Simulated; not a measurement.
# Ru: energy against the total moment, part 2 of 2

Aim: map the energy of Ru against its total spin moment, held by a constraint, beside free and non-magnetic runs and runs in a field. The runs shown use PAW.

DFT PBEsol; a database cell (COD). The steps go on from the part before.

### 8 Total moment held at 1 μB, PAW

File input.yaml:

```yaml
crystal:
  lattice:
    - [2.7058, 0.0, 0.0]
    - [-1.3529, 2.3432915376, 0.0]
    - [0.0, 0.0, 4.2819]
  atoms:
    - { symbol: Ru, position: [0.3333333333, 0.6666666667, 0.25], spin: 0.5 }
    - { symbol: Ru, position: [0.6666666667, 0.3333333333, 0.75], spin: 0.5 }
magnetization:
  spin_polarized: true
  initial_magnetization: 1.0
  spin_locking: { lock_magnetization: hard }
kpoints:
  mp_grid: { grid: [12, 12, 7] }
scf:
  occupations: { method: fermi_dirac, width: 0.1 }
  lower_state_search: "off"
hamiltonian:
  xc: pbesol
  pseudopotentials: { kind: paw }
output:
  forces: true
  stress: true
  eigenvalues: true
```

On the command line:

```sh
$ dft run input.yaml --threads 1 --pin off --max-ram 3072MiB --backend cpu --events-out ev --progress --plain --runs-dir out
```

Output (excerpt; [...] marks lines left out):

```text
Warning: output.stress: scf.convergence.dr2_threshold = 1e-7 eV (the SCF's general default) is looser than the 2e-10 eV advised for a printed stress (1e-10 eV for each atom of the cell: 2). What an SCF threshold leaves in a stress goes as its square root, and in the free energy as the [...]
Pseudopotentials: kind: paw
Pseudopotential: Ru, paw, valence charge 16, recommended cutoff 420 eV (normal)
Functional definition: PBEsol
[...]
Crystal: 2 atoms, lattice volume = 27.149 Å³
Basis set: ecut = 420 eV, 537 PW (Γ), exchange–correlation on 40×40×60 points (8 copies of the dense FFT grid, shifted against one another)
Bands: 21, of which v1, the nominal top of the filled ones, is band 16 counted from 1 (15 counted from 0)
Symmetry: 24 space group operations
Space group: P63/mmc (ITA 194), of the structure as read, at distance tolerance 3.0e-5 Å
Magnetic group: BNS 194.263 (UNI 1493), of the structure as read, at distance tolerance 3.0e-5 Å
k-points: 76 of 1008
[...]
Starting moments: Σ|m| = 1 μB on 2 of 2 sites
[...]
Stability checked in part: among states of this total moment the steps that led to this state did not find it unstable. No probe was made; neither looks for a lower state of another moment (fixed_total_moment; see scf.lower_state_search)
Magnetization: 1.0000 μB (16.5000 up, 15.5000 down)
Absolute magnetization: 1.0000 μB (∫|ρ↑−ρ↓|, with the PAW one-centre terms)
Spin contamination: 0.0005 ħ² per cell (⟨S²⟩ above its minimum at these occupations)
Per-site moments (μB) at R_I (Å): [(0.4556608234169051, 1.0932509310100613), (0.4556608234169049, 1.0932509310100613)]
Free energy (F): -11632.802618 eV
[...]
E sigma→0 (E₀):  -11632.769641 eV
Entropy (-TS):   -0.065953 eV (-32.977 meV/atom)
Fermi energy:    23.401379 (↑ 23.822018, ↓ 22.980741) eV
[...]
--- Forces (eV/Å), atoms counted from 1 ---
  atom   1  Ru     0.00000000    -0.00000000     0.00000000
  atom   2  Ru     0.00000000     0.00000000    -0.00000000
[...]
--- Stress (GPa, compression-positive) ---
       -2.893892      -0.000000      -0.000000
        0.000000      -2.893892      -0.000000
       -0.000000      -0.000000      -3.992274
  P = ⅓ Tr σ = -3.2600 GPa (-32.600 kbar)
--- Band table (eV; the first three rows and the last of 152) ---
[... band rows left out ...]
[...]
```

It took 3.9 s on 1 thread of Arm Neoverse V2, shared host; peak memory 0.32 GiB.

Read from it: total moment 1.00 μB; site moments Ru1 0.46, Ru2 0.46 μB; pressure -3.26 GPa; no gap.

### 9 Total moment held at 1.5 μB, PAW

Changes to input.yaml since step 8:

```diff
@@ -6,7 +6,7 @@
   atoms:
-    - { symbol: Ru, position: [0.3333333333, 0.6666666667, 0.25], spin: 0.5 }
-    - { symbol: Ru, position: [0.6666666667, 0.3333333333, 0.75], spin: 0.5 }
+    - { symbol: Ru, position: [0.3333333333, 0.6666666667, 0.25], spin: 0.75 }
+    - { symbol: Ru, position: [0.6666666667, 0.3333333333, 0.75], spin: 0.75 }
 magnetization:
   spin_polarized: true
-  initial_magnetization: 1.0
+  initial_magnetization: 1.5
   spin_locking: { lock_magnetization: hard }
```

On the command line:

```sh
$ dft run input.yaml --threads 1 --pin off --max-ram 3072MiB --backend cpu --events-out ev --progress --plain --runs-dir out
```

Output (excerpt; [...] marks lines left out):

```text
Warning: output.stress: scf.convergence.dr2_threshold = 1e-7 eV (the SCF's general default) is looser than the 2e-10 eV advised for a printed stress (1e-10 eV for each atom of the cell: 2). What an SCF threshold leaves in a stress goes as its square root, and in the free energy as the [...]
[... 3 set-up lines as earlier in the session ...]
[...]
Crystal: 2 atoms, lattice volume = 27.149 Å³
Basis set: ecut = 420 eV, 537 PW (Γ), exchange–correlation on 40×40×60 points (8 copies of the dense FFT grid, shifted against one another)
Bands: 21, of which v1, the nominal top of the filled ones, is band 16 counted from 1 (15 counted from 0)
[... 2 set-up lines as earlier in the session ...]
Magnetic group: BNS 194.263 (UNI 1493), of the structure as read, at distance tolerance 3.0e-5 Å
k-points: 76 of 1008
[...]
Starting moments: Σ|m| = 1.5 μB on 2 of 2 sites
[...]
Stability checked in part: among states of this total moment the steps that led to this state did not find it unstable. No probe was made; neither looks for a lower state of another moment (fixed_total_moment; see scf.lower_state_search)
Magnetization: 1.5000 μB (16.7500 up, 15.2500 down)
Absolute magnetization: 1.5000 μB (∫|ρ↑−ρ↓|, with the PAW one-centre terms)
Spin contamination: 0.0009 ħ² per cell (⟨S²⟩ above its minimum at these occupations)
Per-site moments (μB) at R_I (Å): [(0.6781742058679343, 1.0932509310100613), (0.6781742058679344, 1.0932509310100613)]
Free energy (F): -11632.550508 eV
[...]
E sigma→0 (E₀):  -11632.515858 eV
Entropy (-TS):   -0.069300 eV (-34.650 meV/atom)
Fermi energy:    23.407506 (↑ 23.994504, ↓ 22.820508) eV
[...]
--- Forces (eV/Å), atoms counted from 1 ---
  atom   1  Ru     0.00000000    -0.00000000     0.00000000
  atom   2  Ru     0.00000000     0.00000000    -0.00000000
[...]
--- Stress (GPa, compression-positive) ---
       -0.808282       0.000000      -0.000000
        0.000000      -0.808282      -0.000000
       -0.000000      -0.000000       1.213941
  P = ⅓ Tr σ = -0.1342 GPa (-1.342 kbar)
--- Band table (eV; the first three rows and the last of 152) ---
[... band rows left out ...]
[...]
```

Run time: 3.9 s. Hardware: 1 thread of Arm Neoverse V2, shared host; peak memory 0.32 GiB.

Result: total moment 1.50 μB; site moments Ru1 0.68, Ru2 0.68 μB; pressure -0.13 GPa; no gap.

### 10 Total moment held at 2 μB, PAW

Changes to input.yaml since step 9:

```diff
@@ -6,7 +6,7 @@
   atoms:
-    - { symbol: Ru, position: [0.3333333333, 0.6666666667, 0.25], spin: 0.75 }
-    - { symbol: Ru, position: [0.6666666667, 0.3333333333, 0.75], spin: 0.75 }
+    - { symbol: Ru, position: [0.3333333333, 0.6666666667, 0.25], spin: 1.0 }
+    - { symbol: Ru, position: [0.6666666667, 0.3333333333, 0.75], spin: 1.0 }
 magnetization:
   spin_polarized: true
-  initial_magnetization: 1.5
+  initial_magnetization: 2.0
   spin_locking: { lock_magnetization: hard }
```

On the command line:

```sh
$ dft run input.yaml --threads 1 --pin off --max-ram 3072MiB --backend cpu --events-out ev --progress --plain --runs-dir out
```

Output (excerpt; [...] marks lines left out):

```text
Warning: output.stress: scf.convergence.dr2_threshold = 1e-7 eV (the SCF's general default) is looser than the 2e-10 eV advised for a printed stress (1e-10 eV for each atom of the cell: 2). What an SCF threshold leaves in a stress goes as its square root, and in the free energy as the [...]
[... 3 set-up lines as earlier in the session ...]
[...]
Crystal: 2 atoms, lattice volume = 27.149 Å³
Basis set: ecut = 420 eV, 537 PW (Γ), exchange–correlation on 40×40×60 points (8 copies of the dense FFT grid, shifted against one another)
Bands: 21, of which v1, the nominal top of the filled ones, is band 16 counted from 1 (15 counted from 0)
[... 2 set-up lines as earlier in the session ...]
Magnetic group: BNS 194.263 (UNI 1493), of the structure as read, at distance tolerance 3.0e-5 Å
k-points: 76 of 1008
[...]
Starting moments: Σ|m| = 2 μB on 2 of 2 sites
[...]
SCF converged after 8 iterations
Stability checked in part: among states of this total moment the steps that led to this state did not find it unstable. No probe was made; neither looks for a lower state of another moment (fixed_total_moment; see scf.lower_state_search)
Magnetization: 2.0000 μB (17.0000 up, 15.0000 down)
Absolute magnetization: 2.0000 μB (∫|ρ↑−ρ↓|)
Spin contamination: 0.0014 ħ² per cell (⟨S²⟩ above its minimum at these occupations)
Per-site moments (μB) at R_I (Å): [(0.9026947809880616, 1.0932509310100613), (0.9026947809880613, 1.0932509310100613)]
Free energy (F): -11632.218151 eV
[...]
E sigma→0 (E₀):  -11632.177562 eV
Entropy (-TS):   -0.081179 eV (-40.589 meV/atom)
Fermi energy:    23.430429 (↑ 24.166232, ↓ 22.694625) eV
[...]
--- Forces (eV/Å), atoms counted from 1 ---
  atom   1  Ru    -0.00000000    -0.00000000     0.00000000
  atom   2  Ru    -0.00000000     0.00000000    -0.00000000
[...]
--- Stress (GPa, compression-positive) ---
        2.475785      -0.000000      -0.000000
        0.000000       2.475785      -0.000000
       -0.000000      -0.000000       7.582843
  P = ⅓ Tr σ = 4.1781 GPa (41.781 kbar)
--- Band table (eV; the first three rows and the last of 152) ---
[... band rows left out ...]
[...]
```

Run time: 3.7 s. Hardware: 1 thread of Arm Neoverse V2, shared host; peak memory 0.32 GiB.

Read from it: total moment 2.00 μB; site moments Ru1 0.90, Ru2 0.90 μB; pressure 4.18 GPa; no gap.

### 11 Total moment held at 2.8 μB, PAW

Changes to input.yaml since step 10:

```diff
@@ -6,7 +6,7 @@
   atoms:
-    - { symbol: Ru, position: [0.3333333333, 0.6666666667, 0.25], spin: 1.0 }
-    - { symbol: Ru, position: [0.6666666667, 0.3333333333, 0.75], spin: 1.0 }
+    - { symbol: Ru, position: [0.3333333333, 0.6666666667, 0.25], spin: 1.4 }
+    - { symbol: Ru, position: [0.6666666667, 0.3333333333, 0.75], spin: 1.4 }
 magnetization:
   spin_polarized: true
-  initial_magnetization: 2.0
+  initial_magnetization: 2.8
   spin_locking: { lock_magnetization: hard }
```

On the command line:

```sh
$ dft run input.yaml --threads 1 --pin off --max-ram 3072MiB --backend cpu --events-out ev --progress --plain --runs-dir out
```

Output (excerpt; [...] marks lines left out):

```text
Warning: output.stress: scf.convergence.dr2_threshold = 1e-7 eV (the SCF's general default) is looser than the 2e-10 eV advised for a printed stress (1e-10 eV for each atom of the cell: 2). What an SCF threshold leaves in a stress goes as its square root, and in the free energy as the [...]
[... 3 set-up lines as earlier in the session ...]
[...]
Crystal: 2 atoms, lattice volume = 27.149 Å³
Basis set: ecut = 420 eV, 537 PW (Γ), exchange–correlation on 40×40×60 points (8 copies of the dense FFT grid, shifted against one another)
Bands: 22, of which v1, the nominal top of the filled ones, is band 16 counted from 1 (15 counted from 0)
[... 2 set-up lines as earlier in the session ...]
Magnetic group: BNS 194.263 (UNI 1493), of the structure as read, at distance tolerance 3.0e-5 Å
k-points: 76 of 1008
[...]
Starting moments: Σ|m| = 2.8 μB on 2 of 2 sites
[...]
Stability checked in part: among states of this total moment the steps that led to this state did not find it unstable. No probe was made; neither looks for a lower state of another moment (fixed_total_moment; see scf.lower_state_search)
Magnetization: 2.8000 μB (17.4000 up, 14.6000 down)
Absolute magnetization: 2.8000 μB (∫|ρ↑−ρ↓|, with the PAW one-centre terms)
Spin contamination: 0.0023 ħ² per cell (⟨S²⟩ above its minimum at these occupations)
Per-site moments (μB) at R_I (Å): [(1.2624417724635388, 1.0932509310100613), (1.2624417724635386, 1.0932509310100613)]
Free energy (F): -11631.558700 eV
[...]
E sigma→0 (E₀):  -11631.509122 eV
Entropy (-TS):   -0.099155 eV (-49.578 meV/atom)
Fermi energy:    23.451503 (↑ 24.357094, ↓ 22.545913) eV
[...]
--- Forces (eV/Å), atoms counted from 1 ---
  atom   1  Ru     0.00000000    -0.00000000     0.00000000
  atom   2  Ru     0.00000000     0.00000000    -0.00000000
[...]
--- Stress (GPa, compression-positive) ---
       10.667154      -0.000000      -0.000000
        0.000000      10.667154      -0.000000
       -0.000000      -0.000000      17.375922
  P = ⅓ Tr σ = 12.9034 GPa (129.034 kbar)
--- Band table (eV; the first three rows and the last of 152) ---
[... band rows left out ...]
[...]
```

Run time: 3.8 s. Hardware: 1 thread of Arm Neoverse V2, shared host; peak memory 0.32 GiB.

Read from it: total moment 2.80 μB; site moments Ru1 1.26, Ru2 1.26 μB; pressure 12.90 GPa; no gap.

### 12 Field of 500 T on the spins, PAW

File input.yaml:

```yaml
crystal:
  lattice:
    - [2.7058, 0.0, 0.0]
    - [-1.3529, 2.3432915376, 0.0]
    - [0.0, 0.0, 4.2819]
  atoms:
    - { symbol: Ru, position: [0.3333333333, 0.6666666667, 0.25], spin: 0.05 }
    - { symbol: Ru, position: [0.6666666667, 0.3333333333, 0.75], spin: 0.05 }
magnetization:
  spin_polarized: true
  magnetic_field: 500
kpoints:
  mp_grid: { grid: [12, 12, 7] }
scf:
  occupations: { method: fermi_dirac, width: 0.1 }
  convergence: { dr2_threshold: 1.0e-10 }
  lower_state_search: "off"
hamiltonian:
  xc: pbesol
  pseudopotentials: { kind: paw }
output:
  forces: true
  stress: true
  eigenvalues: true
  write_density: true
  write_potential: true
  elf: true
  volumetric_format: npy
```

On the command line:

```sh
$ dft run input.yaml --threads 1 --pin off --max-ram 3072MiB --backend cpu --events-out ev --progress --plain --runs-dir out
```

Output (excerpt; [...] marks lines left out):

```text
[...]
[... 3 set-up lines as earlier in the session ...]
[...]
Crystal: 2 atoms, lattice volume = 27.149 Å³
Basis set: ecut = 420 eV, 537 PW (Γ), exchange–correlation on 40×40×60 points (8 copies of the dense FFT grid, shifted against one another)
Bands: 21, of which v1, the nominal top of the filled ones, is band 16 counted from 1 (15 counted from 0)
[... 2 set-up lines as earlier in the session ...]
Magnetic group: BNS 194.263 (UNI 1493), of the structure as read, at distance tolerance 3.0e-5 Å
k-points: 76 of 1008
[...]
Starting moments: Σ|m| = 0.1 μB on 2 of 2 sites
Magnetic field: 500 T along the axis of the moments, on the spin alone (28.9419 meV per μB along it)
[...]
SCF converged after 13 iterations
Magnetization: 0.0581 μB (16.0291 up, 15.9709 down)
Absolute magnetization: 0.0581 μB (∫|ρ↑−ρ↓|, with the PAW one-centre terms)
Spin contamination: 0.0000 ħ² per cell (⟨S²⟩ above its minimum at these occupations)
Per-site moments (μB) at R_I (Å): [(0.026673487871466218, 1.0932509310100613), (0.026673487871466065, 1.0932509310100613)]
Free energy (F): -11633.032396 eV
[...]
E sigma→0 (E₀):  -11633.007613 eV
Entropy (-TS):   -0.049565 eV (-24.783 meV/atom)
Fermi energy:    23.403529 eV
[...]
--- Forces (eV/Å), atoms counted from 1 ---
  atom   1  Ru     0.00000000    -0.00000000     0.00000000
  atom   2  Ru     0.00000000     0.00000000    -0.00000000
[...]
--- Stress (GPa, compression-positive) ---
       -6.051189       0.000000      -0.000000
        0.000000      -6.051189      -0.000000
       -0.000000      -0.000000      -6.512046
  P = ⅓ Tr σ = -6.2048 GPa (-62.048 kbar)
--- Band table (eV; the first three rows and the last of 152) ---
[... band rows left out ...]
[...]
```

It took 5.8 s on 1 thread of Arm Neoverse V2, shared host; peak memory 0.32 GiB.

Result: total moment 0.06 μB; site moments Ru1 0.03, Ru2 0.03 μB; pressure -6.20 GPa; no gap.

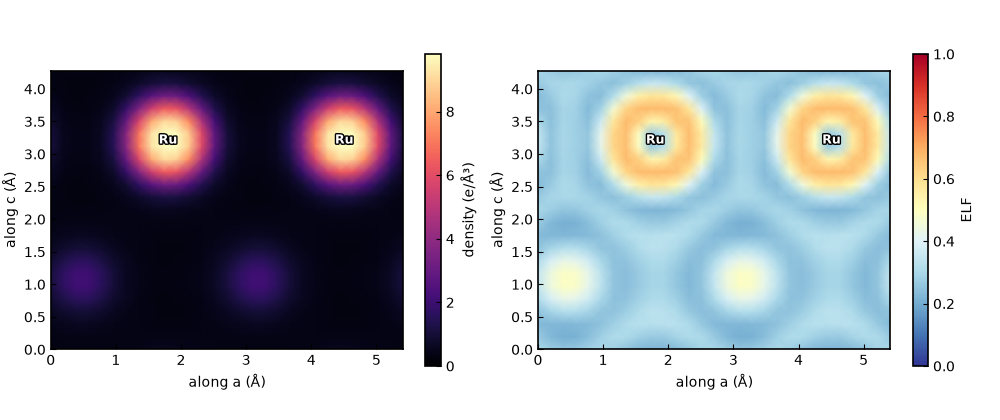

Density (left) and ELF (right) in a lattice plane of the grid's cell (edges 2.71 and 4.28 Å, at 0.333 of the third edge), which holds Ru. Only atoms in the plane are labelled. Both are smooth fields of the valence electrons: close to the nuclei they are not physical.

### 13 Field of 1000 T on the spins, PAW

Changes to input.yaml since step 12:

```diff
@@ -10,3 +10,3 @@
   spin_polarized: true
-  magnetic_field: 500
+  magnetic_field: 1000
 kpoints:
```

On the command line:

```sh
$ dft run input.yaml --threads 1 --pin off --max-ram 3072MiB --backend cpu --events-out ev --progress --plain --runs-dir out
```

Output (excerpt; [...] marks lines left out):

```text
[...]
[... 3 set-up lines as earlier in the session ...]
[...]
Crystal: 2 atoms, lattice volume = 27.149 Å³
Basis set: ecut = 420 eV, 537 PW (Γ), exchange–correlation on 40×40×60 points (8 copies of the dense FFT grid, shifted against one another)
Bands: 21, of which v1, the nominal top of the filled ones, is band 16 counted from 1 (15 counted from 0)
[... 2 set-up lines as earlier in the session ...]
Magnetic group: BNS 194.263 (UNI 1493), of the structure as read, at distance tolerance 3.0e-5 Å
k-points: 76 of 1008
[...]
Starting moments: Σ|m| = 0.1 μB on 2 of 2 sites
Magnetic field: 1000 T along the axis of the moments, on the spin alone (57.8838 meV per μB along it)
[...]
SCF converged after 11 iterations
Magnetization: 0.1160 μB (16.0580 up, 15.9420 down)
Absolute magnetization: 0.1160 μB (∫|ρ↑−ρ↓|, with the PAW one-centre terms)
Spin contamination: 0.0000 ħ² per cell (⟨S²⟩ above its minimum at these occupations)
Per-site moments (μB) at R_I (Å): [(0.05323029735459808, 1.0932509310100613), (0.053230297354598055, 1.0932509310100613)]
Free energy (F): -11633.034916 eV
[...]
E sigma→0 (E₀):  -11633.010091 eV
Entropy (-TS):   -0.049651 eV (-24.825 meV/atom)
Fermi energy:    23.402615 eV
[...]
--- Forces (eV/Å), atoms counted from 1 ---
  atom   1  Ru     0.00000000    -0.00000000     0.00000000
  atom   2  Ru     0.00000000     0.00000000    -0.00000000
[...]
--- Stress (GPa, compression-positive) ---
       -6.005188       0.000000      -0.000000
        0.000000      -6.005188      -0.000000
       -0.000000      -0.000000      -6.507277
  P = ⅓ Tr σ = -6.1726 GPa (-61.726 kbar)
--- Band table (eV; the first three rows and the last of 152) ---
[... band rows left out ...]
[...]
```

Run time: 5.3 s. Hardware: 1 thread of Arm Neoverse V2, shared host; peak memory 0.32 GiB.

In short: total moment 0.12 μB; site moments Ru1 0.05, Ru2 0.05 μB; pressure -6.17 GPa; no gap.

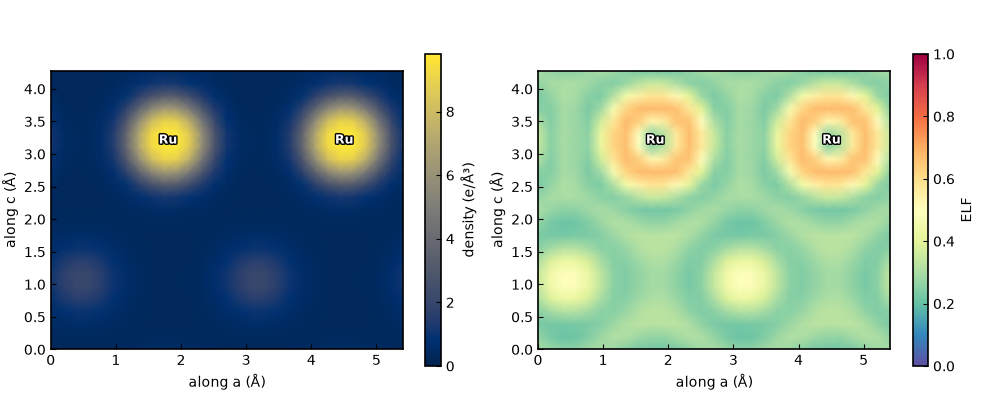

Density (left) and ELF (right) in a lattice plane of the grid's cell (edges 2.71 and 4.28 Å, at 0.333 of the third edge), which holds Ru. Only atoms in the plane are labelled. Both are smooth fields of the valence electrons: close to the nuclei they are not physical.

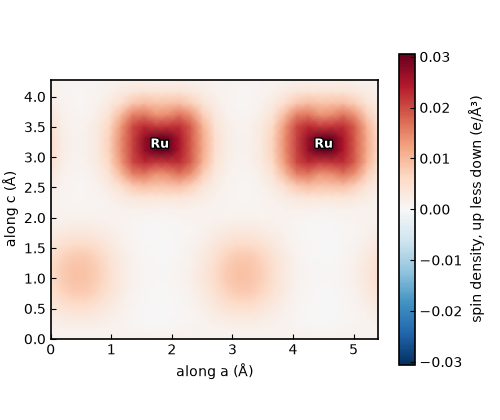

Spin density in a lattice plane of the grid's cell (edges 2.71 and 4.28 Å, at 0.333 of the third edge), which holds Ru.

### 14 Side by side

The reference is each method's run without spin polarisation. Energies of runs in a field hold the field's term.

| run | method | energy from the method's reference (meV/atom) | total moment (μB) | largest site moment (μB) | cycles | time |
| --- | --- | --- | --- | --- | --- | --- |
| free moments from the typed start | PAW | 0.0 | 0.00 | 0.00 | 14 | 7.1 s |
| no spin polarisation | PAW | 0.0 | – | – | 6 | 1.9 s |
| total moment held at 0 μB | PAW | 0.0 | 0.00 | 0.00 | 7 | 1.7 s |
| total moment held at 0.2 μB | PAW | 5.0 | 0.20 | 0.09 | 9 | 4.1 s |
| total moment held at 0.4 μB | PAW | 19.9 | 0.40 | 0.18 | 8 | 4 s |
| total moment held at 0.7 μB | PAW | 59.0 | 0.70 | 0.32 | 8 | 3.9 s |
| total moment held at 1 μB | PAW | 114.5 | 1.00 | 0.46 | 8 | 3.9 s |
| total moment held at 1.5 μB | PAW | 240.5 | 1.50 | 0.68 | 8 | 3.9 s |
| total moment held at 2 μB | PAW | 406.7 | 2.00 | 0.90 | 8 | 3.7 s |
| total moment held at 2.8 μB | PAW | 736.4 | 2.80 | 1.26 | 8 | 3.8 s |
| field of 500 T on the spins | PAW | -0.4 | 0.06 | 0.03 | 13 | 5.8 s |
| field of 1000 T on the spins | PAW | -1.7 | 0.12 | 0.05 | 11 | 5.3 s |

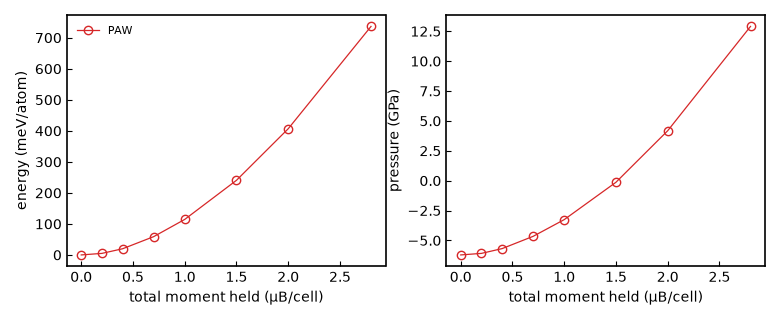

Energy and pressure against the moment held.

### 15 What came out

The summary covers parts 1 to 2.

| quantity | value |
| --- | --- |
| free moment (PAW) | 0.00 μB/cell |
| gain by magnetism (PAW) | 0.0 meV/atom |
| moment in 500 T (PAW) | 0.058 μB/cell |

**Reading.** By PAW the moments die away or gain nothing: the crystal is non-magnetic at this level. Among the values held (PAW) the energy is lowest at 0.00 μB (+0.0 meV/atom) and highest at 2.80 μB (+736.4). A field of 500 T moves the moment from 0.000 to 0.058 μB a cell, 0.12 μB per 1000 T if taken as linear, which it needn't be. Spin fluctuations and temperature are left out. The magnetic state is the one reached from the start moments in this cell; it needn't be the ground state. The k mesh (12×12×7) wasn't tested for convergence.
